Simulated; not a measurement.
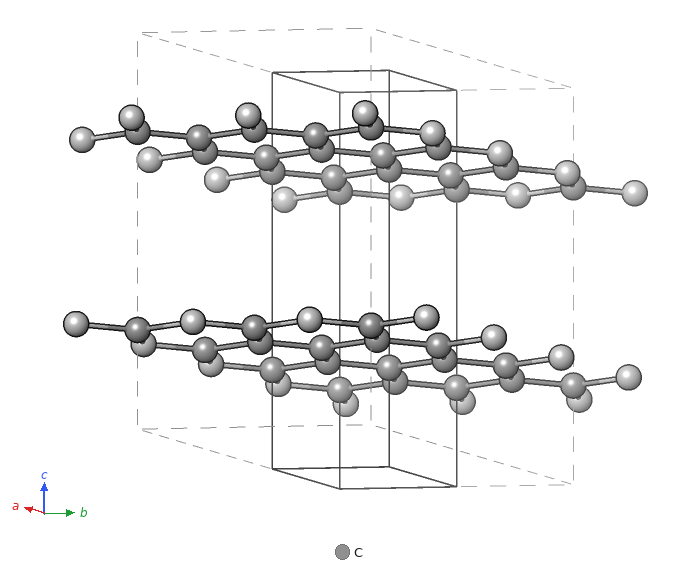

Figure: ball-and-stick view from a general direction. One conventional unit cell is drawn solid; the view covers 3×2×1 cells. Outside the box, the atoms bonded to those within are drawn, in fainter colours. Cell: a = 2.482 Å, b = 2.482 Å, c = 8.585 Å, α = 90.00°, β = 90.00°, γ = 120.00°.

The element is carbon. The atoms follow space group P6_3/mmc (No. 194); the Bravais lattice is primitive hexagonal. Structure type: graphite type. The cell holds four atoms. C is coordinated by three C in a trigonal planar arrangement at about 1.4 Å. The bonds build C layers parallel to (001).

The structure comes from a structure listed in the Materials Project. Earlier steps of the study may have refined or changed the cell and positions. It was set up as input for a calculation with the program.

Time and hardware: the run behind this (4 atoms in its input) lasted 8 min of wall time on one thread (processor not recorded). The program was a development build.
